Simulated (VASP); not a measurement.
# Atomic motion in the optical modes of ZnGeP₂

ZnGeP₂, tetragonal, space group I4̄2d (No. 122). The arrows show how the atoms move in two of the vibrations at the zone centre; half a period later all arrows turn round. Modes computed with PBE in VASP, at the computed lattice constants.

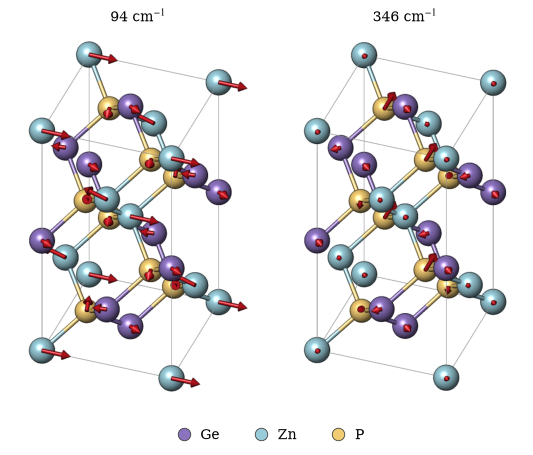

- The mode at 94 cm⁻¹ is twofold, so the motion can also point elsewhere; in it Zn has 63 % of the kinetic energy.
- The mode at 346 cm⁻¹ is twofold, so the motion can also point elsewhere; in it P has 73 % of the kinetic energy.

The run says nothing on whether this crystal structure is the stable one.

Cost of the run (VASP, finite displacements, PBE, ZnGeP2, 8 atoms, k-mesh 6×6×6, cutoff 450 eV): 10 min of wall time on 8 MPI ranks of Intel Xeon 6975P-C (Granite Rapids), shared host.
